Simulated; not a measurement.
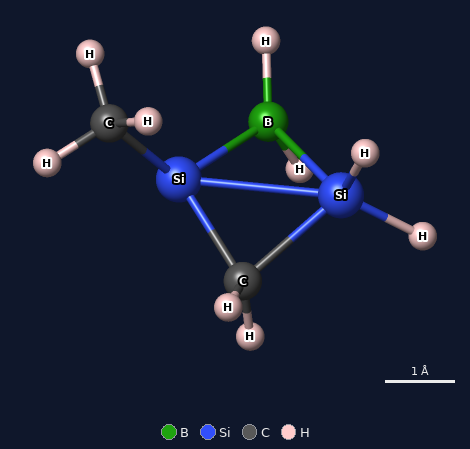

*The input geometry (ball-and-stick view, seen at a tilt).*

Bond lengths as drawn: B–H 1.20 to 1.21 Å, B–Si 1.92 to 2.14 Å, C–H 1.09 Å, C–Si 1.86 to 1.92 Å, H–Si 1.48 to 1.49 Å and Si–Si 2.41 Å.

## Single-point calculation of C2H9BSi2

The run: single-point calculation of C2H9BSi2. Method and program: RKS wB97X-V/def2-TZVPP.

The geometry comes from this level: PBE0-D4/def2-TZVP.

The input:
```yaml
crystal:
  periodic: [false, false, false]
  atoms:
    - {symbol: B, position_ang: [0.259528, 1.724290, -0.498241]}
    - {symbol: Si, position_ang: [-0.444055, 0.372715, 0.675088]}
    - {symbol: C, position_ang: [0.461181, -0.468212, 2.075719]}
    - {symbol: C, position_ang: [-1.173327, -0.844844, -0.533659]}
    - {symbol: Si, position_ang: [0.273409, -0.126796, -1.574624]}
    - {symbol: H, position_ang: [-0.531958, 2.216133, -1.265906]}
    - {symbol: H, position_ang: [1.199006, 2.381504, -0.156913]}
    - {symbol: H, position_ang: [1.038154, -1.315203, 1.692117]}
    - {symbol: H, position_ang: [-0.255701, -0.864447, 2.801026]}
    - {symbol: H, position_ang: [1.135429, 0.219832, 2.587091]}
    - {symbol: H, position_ang: [-2.120253, -0.537034, -0.977860]}
    - {symbol: H, position_ang: [-1.180876, -1.904234, -0.288162]}
    - {symbol: H, position_ang: [-0.107458, 0.173710, -2.973770]}
    - {symbol: H, position_ang: [1.433920, -1.056514, -1.533007]}
basis:
  gaussian: {orbitals: def2-TZVPP}
hamiltonian: {xc: {name: wB97X-V}}
output: {orbitals: {seedname: orbitals}}
```

Machine: 4 threads of Arm Neoverse V1, 23 GiB of memory available, shared host.

Launch command:
```bash
dft run in.yaml --threads 4 --pin off --events-out ev --progress --plain --max-ram 10444MiB
```

What the program printed:
```
Functional definition: wB97X-V
  name "wB97X-V"
  cite "Mardirossian & Head-Gordon, Phys. Chem. Chem. Phys. 16, 9904 (2014) doi:10.1039/C3CP54374A"
  cite "Becke, J. Chem. Phys. 107, 8554 (1997) doi:10.1063/1.475007"
  cite "Vydrov & Van Voorhis, J. Chem. Phys. 133, 244103 (2010) doi:10.1063/1.3521275"
  parameter omega = 0.3/bohr
  parameter cx = 0.167
  parameter cx1 = 0.603
  parameter cx2 = 1.194
  parameter css0 = 0.556
  parameter css1 = -0.257
  parameter cos0 = 1.219
  parameter cos1 = -1.850
  parameter b = 6.0
  parameter c = 0.01
  exchange = spin_sum(e_x_unif_sr(omega)*poly(b97_u_x, 1 - cx, cx1, cx2)) + cx*exact_x_sr(omega) + exact_x_lr(omega)
  correlation = spin_sum(e_c_pw_same_spin*poly(b97_u_same, css0, css1))
      + integral(e_c_pw_opposite_spin*poly(b97_u_opposite, cos0, cos1)) + vv10(b, c)
1642 factors; their error is unknown
417 factors; integrals over basis functions are off by at most 1.1e-5 eV
mean field evaluation 1: about -18644.1835 eV, gradient 4.8e1 eV
mean field evaluation 2: about -18647.1862 eV, gradient 3.3e1 eV
mean field evaluation 4: about -18649.7035 eV, gradient 1.7e0 eV
mean field evaluation 8: about -18649.7276 eV, gradient 1.1e-1 eV
mean field evaluation 16: about -18649.7283 eV, gradient 5.2e-4 eV
mean field -18649.72829359 eV, -685.3648735494 hartree, gradient 2.0e-5 eV, S^2 0.000000; 0 other end points of the search recorded, 0 dependent functions left out
reference -18649.72829103 eV, -685.3648734555 hartree; 27, 27 occupied and 276, 276 virtual orbitals, 1642 factors
Total energy: -18649.72829103 eV, -685.3648734555 hartree
```

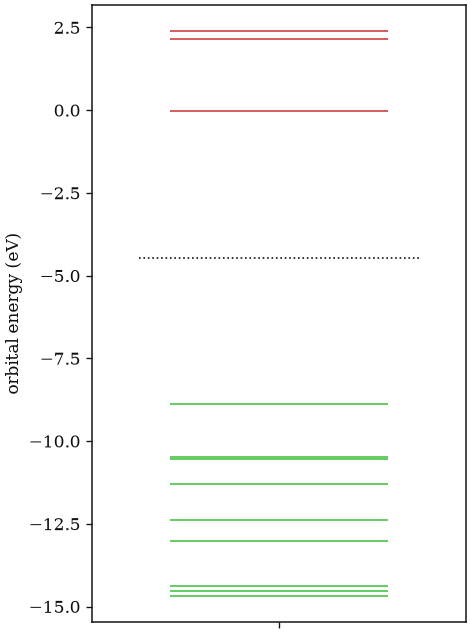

*Orbital energies near the frontier; the dotted line parts filled from empty levels, and levels within 0.02 eV of each other stand side by side.*

Highest filled −8.87 eV, lowest empty −0.03 eV, 8.84 eV apart.

Key numbers:

| quantity | value |
| --- | --- |
| outcome | converged |
| total energy | −18649.7283 eV |
| SCF solution under orbital rotations | stable |
| HOMO | −8.87 eV |
| LUMO | −0.03 eV |
| wall time | 12 s (CPU time 46 s) |
| peak memory | 1.1 GiB |
